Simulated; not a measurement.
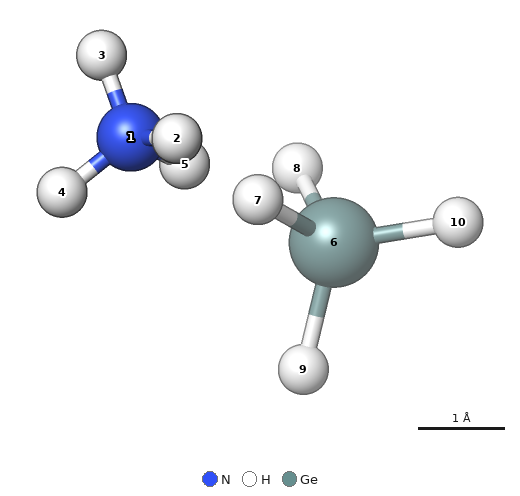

The structure as given in the input (ball-and-stick view, seen at a tilt; atoms are numbered from 1 in the order of the input). Sticks mark near contacts. Bond lengths as drawn: Ge–H 1.54 to 1.59 Å and H–N 1.04 to 1.07 Å.

# Geometry relaxation of GeNH8 (charge +1)

- system: GeNH8, charge +1
- method: RKS PBE0-D4/def2-TZVP

Figures and captions count atoms from 1; the log counts them from 0 in places.

## Input file
```yaml
crystal:
  periodic: [false, false, false]
  atoms:
    - {symbol: N, position_ang: [0.272279, 0.277896, -1.987409]}
    - {symbol: H, position_ang: [-0.645292, 0.357966, -2.462674]}
    - {symbol: H, position_ang: [0.820382, 1.142792, -2.148787]}
    - {symbol: H, position_ang: [0.787925, -0.534748, -2.371754]}
    - {symbol: H, position_ang: [0.119793, 0.140226, -0.932511]}
    - {symbol: Ge, position_ang: [-0.280470, -0.289286, 2.059165]}
    - {symbol: H, position_ang: [-0.091979, -0.038500, 0.496910]}
    - {symbol: H, position_ang: [0.857262, 0.503000, 2.729339]}
    - {symbol: H, position_ang: [-0.155941, -1.814409, 2.234775]}
    - {symbol: H, position_ang: [-1.684057, 0.255065, 2.382946]}
basis:
  gaussian: {orbitals: def2-TZVP}
total_charge: 1
hamiltonian: {xc: pbe0, dispersion: d4}
relax: {f_tol: 0.005, max_steps: 200}
```

Run on 4 threads of Intel Xeon, 15 GiB of memory available, shared host.

Run as:
```bash
dft run in.yaml --threads 4 --pin off --events-out ev --progress --plain --max-ram 9574MiB
```

## What the program printed
```
Functional definition: PBE0
  name "PBE0"
  cite "Adamo & Barone, J. Chem. Phys. 110, 6158 (1999) doi:10.1063/1.478522"
  cite "Perdew, Burke & Ernzerhof, Phys. Rev. Lett. 77, 3865 (1996) doi:10.1103/PhysRevLett.77.3865"
  parent pbe
  parameter a = 0.25
  parameter kappa = 0.804
  parameter beta = 0.06672455060314922
  exchange = (1 - a)*pbe_x(kappa = kappa, mu = beta*pi^2/3) + a*exact_x
  correlation = pbe_c(beta = beta)
908 factors; their error is unknown
mean field evaluation 1: about -58115.3060 eV, gradient 6.6e1 eV
mean field evaluation 2: about -58112.3975 eV, gradient 7.2e1 eV
mean field evaluation 4: about -58122.7669 eV, gradient 1.2e0 eV
mean field evaluation 8: about -58123.0325 eV, gradient 2.8e-2 eV
mean field -58123.03250430 eV, -2135.9820473265 hartree, gradient 3.6e-5 eV, S^2 0.000000; 0 other end points of the search recorded, 0 dependent functions left out
the calculation of the forces begins
reference -58123.03253356 eV, -2135.9820484020 hartree; 23, 23 occupied and 104, 104 virtual orbitals, 908 factors
relax step   1: F+E_penalty+E_count = -58123.09437277 eV  Δ(F+E_penalty+E_count) = +0.000e0 eV  max|allowed force component| = 7.206e-1 eV/Å  Δτ_max = 0.0000 Å  (24 SCF iters, accepted)
these checks for a lower state are left out or cut short: starts, cluster_reference, orbital_swaps, neighbouring_geometries, increment
908 factors; their error is unknown
mean field evaluation 16: about -58122.7962 eV, gradient 2.2e-2 eV
mean field -58123.05890544 eV, -2135.9830175505 hartree, gradient 4.5e-6 eV, S^2 0.000000; 0 other end points of the search recorded, 0 dependent functions left out
the calculation of the forces begins
reference -58123.05893471 eV, -2135.9830186262 hartree; 23, 23 occupied and 104, 104 virtual orbitals, 908 factors
relax step   2: F+E_penalty+E_count = -58123.11864080 eV  Δ(F+E_penalty+E_count) = -2.427e-2 eV  max|allowed force component| = 4.843e-1 eV/Å  Δτ_max = 0.0763 Å  (29 SCF iters, accepted)
these checks for a lower state are left out or cut short: starts, cluster_reference, orbital_swaps, neighbouring_geometries, increment
908 factors; their error is unknown
mean field -58123.06285967 eV, -2135.9831628660 hartree, gradient 5.2e-6 eV, S^2 0.000000; 0 other end points of the search recorded, 0 dependent functions left out
the calculation of the forces begins
reference -58123.06288859 eV, -2135.9831639287 hartree; 23, 23 occupied and 104, 104 virtual orbitals, 908 factors
relax step   3: F+E_penalty+E_count = -58123.12495762 eV  Δ(F+E_penalty+E_count) = -6.317e-3 eV  max|allowed force component| = 1.150e-1 eV/Å  Δτ_max = 0.0701 Å  (29 SCF iters, accepted)
these checks for a lower state are left out or cut short: starts, cluster_reference, orbital_swaps, neighbouring_geometries, increment
908 factors; their error is unknown
mean field evaluation 32: about -58123.0669 eV, gradient 8.3e-5 eV
mean field -58123.06692967 eV, -2135.9833124357 hartree, gradient 4.9e-6 eV, S^2 0.000000; 0 other end points of the search recorded, 0 dependent functions left out
the calculation of the forces begins
reference -58123.06695877 eV, -2135.9833135050 hartree; 23, 23 occupied and 104, 104 virtual orbitals, 908 factors
relax step   4: F+E_penalty+E_count = -58123.12772037 eV  Δ(F+E_penalty+E_count) = -2.763e-3 eV  max|allowed force component| = 1.930e-2 eV/Å  Δτ_max = 0.0422 Å  (29 SCF iters, accepted)
these checks for a lower state are left out or cut short: starts, cluster_reference, orbital_swaps, neighbouring_geometries, increment
908 factors; their error is unknown
mean field -58123.06691086 eV, -2135.9833117444 hartree, gradient 5.0e-6 eV, S^2 0.000000; 0 other end points of the search recorded, 0 dependent functions left out
the calculation of the forces begins
reference -58123.06693994 eV, -2135.9833128131 hartree; 23, 23 occupied and 104, 104 virtual orbitals, 908 factors
relax step   5: F+E_penalty+E_count = -58123.12791169 eV  Δ(F+E_penalty+E_count) = -1.913e-4 eV  max|allowed force component| = 1.150e-2 eV/Å  Δτ_max = 0.0139 Å  (29 SCF iters, accepted)
these checks for a lower state are left out or cut short: starts, cluster_reference, orbital_swaps, neighbouring_geometries, increment
908 factors; their error is unknown
mean field -58123.06685761 eV, -2135.9833097875 hartree, gradient 5.0e-6 eV, S^2 0.000000; 0 other end points of the search recorded, 0 dependent functions left out
the calculation of the forces begins
reference -58123.06688668 eV, -2135.9833108557 hartree; 23, 23 occupied and 104, 104 virtual orbitals, 908 factors
relax step   6: F+E_penalty+E_count = -58123.12795249 eV  Δ(F+E_penalty+E_count) = -4.080e-5 eV  max|allowed force component| = 9.192e-4 eV/Å  Δτ_max = 0.0063 Å  (30 SCF iters, accepted)
908 factors; their error is unknown
mean field evaluation 64: about -58123.0669 eV, gradient 2.2e-5 eV
```

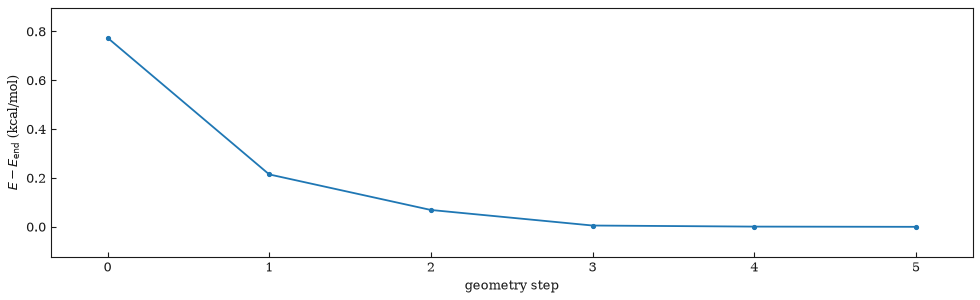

Progress of the relaxation, step by step (the first geometry is step 0 here and step 1 in the log).

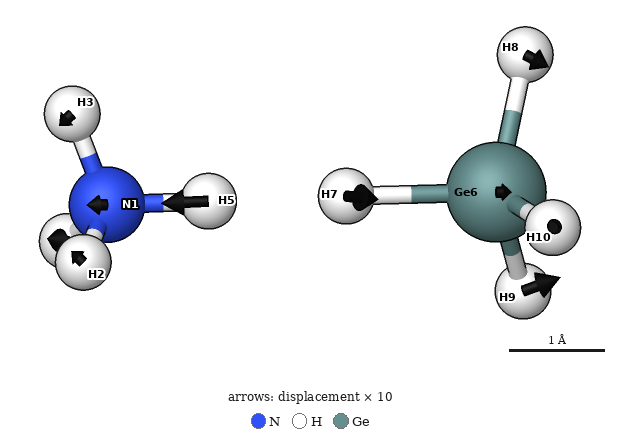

The starting structure with the displacements as black arrows, magnified 10 times (ball-and-stick view, seen at a tilt). The two geometries are laid on each other by the best rigid fit. The energy falls by 0.77 kcal/mol in 5 geometry steps. Largest force component: 0.72 eV/Å at the start, 0.00092 eV/Å at the end. H5 moves most after the best rigid fit: 0.051 Å. Largest moves by element: H 0.051 Å, N 0.022 Å, Ge 0.017 Å. Among the contacts that change: N1–H5 1.075 → 1.046 Å, Ge6–H7 1.593 → 1.573 Å, N1–H2 1.036 → 1.022 Å, Ge6–H10 1.540 → 1.526 Å. (Atoms are counted from 1 in the order of the input.)

```
mean field -58123.06685761 eV, -2135.9833097875 hartree, gradient 2.8e-5 eV, S^2 0.000000; 1 other end points of the search recorded, 0 dependent functions left out
the calculation of the forces begins
reference -58123.06688668 eV, -2135.9833108557 hartree; 23, 23 occupied and 104, 104 virtual orbitals, 908 factors
Total energy: -58123.12798156 eV, -2135.9855560512 hartree
Atom 0 at     0.273096     0.283120    -2.009173 Å, force    -0.000258     0.000008     0.000892 eV/Å
Atom 1 at    -0.633845     0.367043    -2.472183 Å, force    -0.000207     0.000171     0.000234 eV/Å
Atom 2 at     0.814809     1.135249    -2.165330 Å, force     0.000025     0.000114     0.000215 eV/Å
Atom 3 at     0.778846    -0.516775    -2.394326 Å, force    -0.000092    -0.000040    -0.000043 eV/Å
Atom 4 at     0.129396     0.143836    -0.982028 Å, force     0.000148    -0.000224     0.000121 eV/Å
Atom 5 at    -0.281741    -0.293027     2.075636 Å, force    -0.000022    -0.000087     0.000291 eV/Å
Atom 6 at    -0.082879    -0.060975     0.532287 Å, force     0.000456    -0.000281    -0.000919 eV/Å
Atom 7 at     0.838458     0.494621     2.750019 Å, force     0.000029     0.000171    -0.000225 eV/Å
Atom 8 at    -0.162384    -1.801668     2.275714 Å, force     0.000026     0.000020     0.000087 eV/Å
Atom 9 at    -1.673855     0.248577     2.389384 Å, force    -0.000104     0.000147    -0.000653 eV/Å
Dipole moment:     0.342690     0.353443    -2.515451 e Å
```

## Trajectory as extended XYZ (Å, eV, eV/Å), 6 frames, from step=1 to step=6
```
10
Properties=species:S:1:pos:R:3:forces:R:3 step=1 energy=-58123.09437
N     0.2723    0.2779   -1.9874   -0.0160  -0.0095   0.0627
H    -0.6453    0.3580   -2.4627    0.5465  -0.0434   0.2850
H     0.8204    1.1428   -2.1488   -0.3278  -0.5241   0.0950
H     0.7879   -0.5347   -2.3718   -0.2992   0.4870   0.2266
H     0.1198    0.1402   -0.9325    0.1030   0.0980  -0.7206
Ge   -0.2805   -0.2893    2.0592    0.0006   0.0075  -0.0452
H    -0.0920   -0.0385    0.4969   -0.0331  -0.0444   0.2758
H     0.8573    0.5030    2.7293   -0.1778  -0.1269  -0.1037
H    -0.1559   -1.8144    2.2348   -0.0185   0.2428  -0.0244
H    -1.6841    0.2551    2.3829    0.2222  -0.0871  -0.0512
10
Properties=species:S:1:pos:R:3:forces:R:3 step=2 energy=-58123.11864
N     0.2797    0.2866   -2.0456   -0.0663  -0.0495   0.4120
H    -0.6271    0.3651   -2.5172    0.1226  -0.0105   0.0778
H     0.8232    1.1407   -2.2074   -0.0757  -0.1207   0.0336
H     0.7901   -0.5192   -2.4212   -0.0692   0.1103   0.0656
H     0.1273    0.1556   -1.0046    0.0735   0.0561  -0.4843
Ge   -0.2885   -0.2980    2.1178    0.0153   0.0194  -0.1247
H    -0.1012   -0.0505    0.5717    0.0099   0.0065  -0.0598
H     0.8413    0.4878    2.7803   -0.0246  -0.0182   0.0219
H    -0.1639   -1.8106    2.2908   -0.0069   0.0212   0.0306
H    -1.6811    0.2424    2.4355    0.0214  -0.0147   0.0274
10
Properties=species:S:1:pos:R:3:forces:R:3 step=3 energy=-58123.12496
N     0.2712    0.2775   -1.9830   -0.0027  -0.0037   0.0044
H    -0.6309    0.3570   -2.4496   -0.1150   0.0103  -0.0580
H     0.8105    1.1270   -2.1414    0.0701   0.1100  -0.0193
H     0.7785   -0.5212   -2.3605    0.0641  -0.1006  -0.0467
H     0.1228    0.1438   -0.9557   -0.0068  -0.0057   0.0471
Ge   -0.2795   -0.2877    2.0491    0.0007  -0.0014   0.0081
H    -0.0919   -0.0422    0.5087   -0.0041  -0.0032   0.0262
H     0.8422    0.4916    2.7208    0.0592   0.0440   0.0274
H    -0.1571   -1.7935    2.2348    0.0064  -0.0799   0.0022
H    -1.6658    0.2477    2.3769   -0.0721   0.0302   0.0086
10
Properties=species:S:1:pos:R:3:forces:R:3 step=4 energy=-58123.12772
N     0.2753    0.2830   -2.0176    0.0013   0.0002  -0.0040
H    -0.6302    0.3640   -2.4842    0.0014   0.0000   0.0018
H     0.8167    1.1351   -2.1755   -0.0014  -0.0017   0.0012
H     0.7833   -0.5180   -2.3978   -0.0017   0.0019   0.0014
H     0.1284    0.1479   -0.9915   -0.0027  -0.0025   0.0189
Ge   -0.2837   -0.2930    2.0835    0.0032   0.0018  -0.0193
H    -0.0921   -0.0515    0.5392   -0.0004  -0.0019   0.0079
H     0.8390    0.4901    2.7589    0.0022   0.0024  -0.0021
H    -0.1624   -1.8026    2.2756    0.0003  -0.0022  -0.0021
H    -1.6743    0.2450    2.4093   -0.0022   0.0019  -0.0037
10
Properties=species:S:1:pos:R:3:forces:R:3 step=5 energy=-58123.12791
N     0.2739    0.2830   -2.0117   -0.0026  -0.0008   0.0115
H    -0.6325    0.3655   -2.4761    0.0007   0.0003  -0.0002
H     0.8154    1.1351   -2.1685   -0.0002  -0.0004  -0.0005
H     0.7806   -0.5175   -2.3944   -0.0004   0.0007   0.0000
H     0.1286    0.1457   -0.9846    0.0010  -0.0007  -0.0023
Ge   -0.2821   -0.2935    2.0783   -0.0058   0.0092  -0.0038
H    -0.0865   -0.0573    0.5353    0.0022   0.0001  -0.0091
H     0.8389    0.4936    2.7520    0.0008  -0.0023   0.0015
H    -0.1625   -1.8024    2.2740    0.0012  -0.0034   0.0029
H    -1.6738    0.2477    2.3957    0.0030  -0.0027   0.0000
10
Properties=species:S:1:pos:R:3:forces:R:3 step=6 energy=-58123.12795
N     0.2731    0.2831   -2.0092   -0.0003   0.0000   0.0009
H    -0.6338    0.3670   -2.4722   -0.0002   0.0002   0.0002
H     0.8148    1.1352   -2.1653    0.0000   0.0001   0.0002
H     0.7788   -0.5168   -2.3943   -0.0001   0.0000   0.0000
H     0.1294    0.1438   -0.9820    0.0001  -0.0002   0.0001
Ge   -0.2817   -0.2930    2.0756    0.0000  -0.0001   0.0003
H    -0.0829   -0.0610    0.5323    0.0005  -0.0003  -0.0009
H     0.8385    0.4946    2.7500    0.0000   0.0002  -0.0002
H    -0.1624   -1.8017    2.2757    0.0000   0.0000   0.0001
H    -1.6739    0.2486    2.3894   -0.0001   0.0001  -0.0007
```

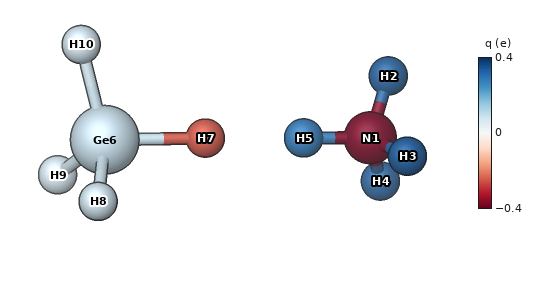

Mulliken charges, as the colour of each atom (ball-and-stick view, seen at a tilt; atoms are numbered from 1 in the order of the input; Mulliken charges depend strongly on the basis). By element: N −0.38, H −0.25 to +0.34 and Ge +0.09 e.

## Summary

```json
{"quantity": "outcome", "value": "converged"}
{"quantity": "total energy", "value": "−58123.1280 eV"}
{"quantity": "mean-field energy", "value": "−58123.0669 eV"}
{"quantity": "dispersion energy", "value": "−0.0611 eV"}
{"quantity": "SCF solution under orbital rotations", "value": "stable"}
{"quantity": "largest force (length of the vector) at the end", "value": "0.001 eV/Å"}
{"quantity": "wall time", "value": "5 s (CPU time 17 s)"}
{"quantity": "peak memory", "value": "0.23 GiB"}
```
